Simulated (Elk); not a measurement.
# KI: the dielectric function

KI, cubic, space group Fm3̄m (No. 225), a = 7.066 Å. The response was computed with PBEsol in Elk, from independent transitions between the bands, on a mesh of 12 × 12 × 12 k-points, with Lorentzian lines of 0.20 eV full width, widened afterwards by a Gaussian of 0.39 eV to dampen the ripples of the k-mesh.

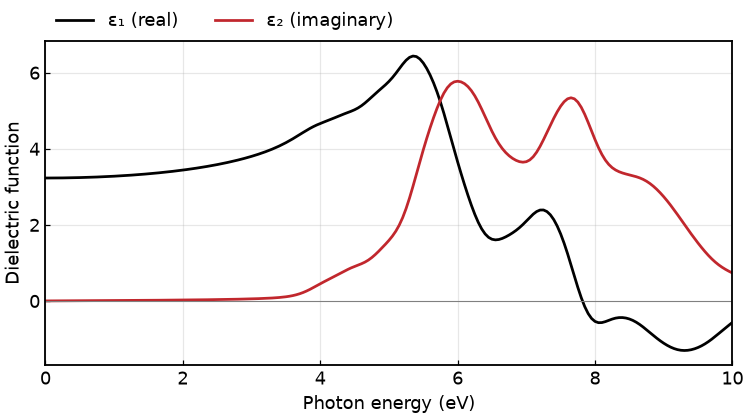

The curve of ε₁ starts from ε∞ = 3.23, which gives a refractive index of 1.80 for light well below the gap. ε₂ is largest at 6.0 eV, where it reaches 5.77, with a further clear peak at 7.6 eV. ε₁ turns negative at 7.8 eV. The smallest vertical gap on the mesh is 3.82 eV.

Weak waves in the curves can still stem from the k-mesh. Excitons are missing, so measured absorption is stronger near its onset. Local fields are left out too. Since PBEsol tends to underestimate gaps, a measured spectrum probably starts at higher energy, and what the run absorbs below the true gap is an error of the functional. Spin–orbit coupling, sizeable for I, isn't included.

Measured cost of this study's runs, whether or not they are used above (Elk, PBEsol, LAPW, KI, 2 atoms, k-mesh 12×12×12), all on 4 threads of Arm Neoverse V1, shared host:

| run | wall time |
| --- | --- |
| SCF | 12 s |
| independent-particle spectrum | 2 s |

Each time is that of one step. Some steps read the files of earlier runs, which need not all be listed here.
